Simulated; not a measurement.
# Resistivity of Rh from phonon scattering

Rhodium (Rh, space group Fm3̄m, No. 225), a = 3.830 Å. Computed with PBE: phonons by linear response on 8 × 8 × 8 wavevectors and couplings interpolated to a 44 × 44 × 44 mesh, at the computed lattice constants.

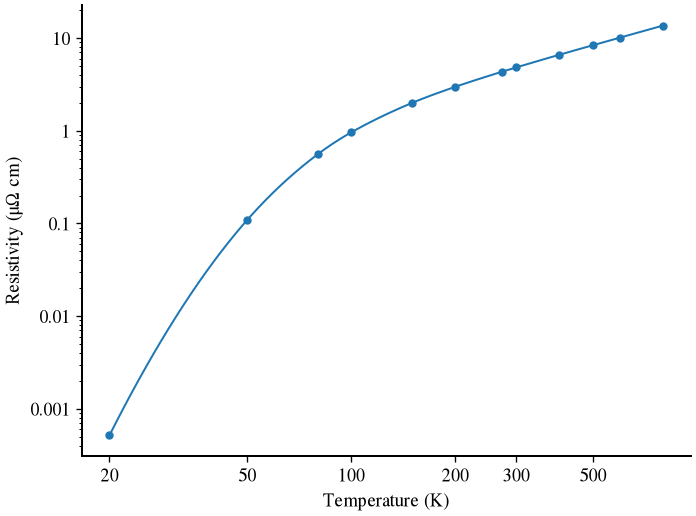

At 300 K scattering by phonons gives 4.83 μΩ cm. Above room temperature the resistivity rises as T to the power 1.06, almost in proportion to T. Between 20 and 50 K the resistivity rises as T to the power 5.8: fewer phonons are excited, and those that are scatter electrons through small angles. Between the two finest meshes of electron states the value at 300 K still changes by 7 %. Impurities, defects and surfaces, which add to the resistivity of a real sample, are left out.

The run (DFPT phonons and electron-phonon coupling, PBE, Rh, 1 atom, k-mesh 24×24×24, cutoff 420 eV, q-mesh 8×8×8, dense mesh 44×44×44) took 9.7 min on 1 × NVIDIA GB200 (shared by up to 2 runs) with 16 threads of Arm Neoverse V2, shared host.
